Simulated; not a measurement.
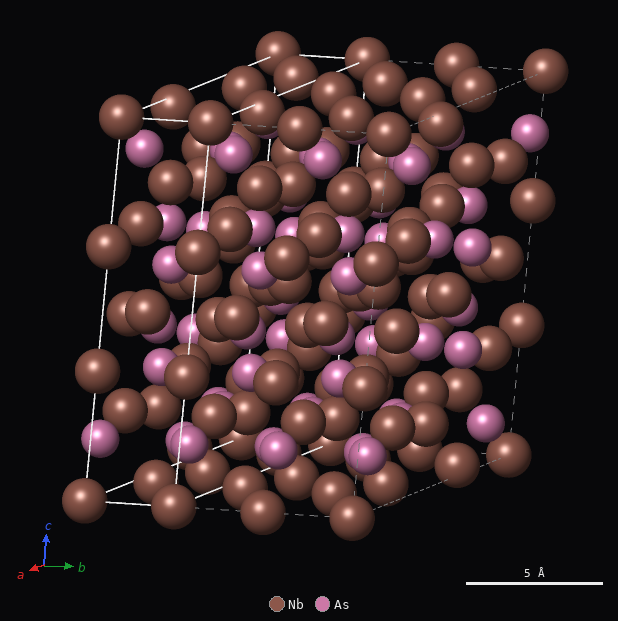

Spheres-only representation of a periodic structure, projected slightly off an axis. A 1×3×1 array of cells is drawn; the conventional unit cell has the solid edges.

Summary of the structure:

Formula: Nb7As4. Symmetry: C2/m (No. 12), base-centred monoclinic lattice. It has 44 atoms to the cell (28 Nb, 16 As).

The cell started as a structure listed in the Materials Project. Earlier steps of the study, as a rule a relaxation of our own, may have changed the cell and positions, so they can lie some per cent off the listed ones. It was run through an electronic-structure code as a DFT input.

At this level of theory the run's own cell isn't at rest (stretched, at -8 GPa), so its distances can differ from those at equilibrium, the more so the softer the solid.

The PBEsol single point behind this (22 atoms in its input) needed 46 s of wall time on 4 threads of Intel Xeon at 2.5 GHz (Skylake/Cascade Lake), with a peak memory of 2.3 GiB. The host was shared with other jobs. The program was a development build.
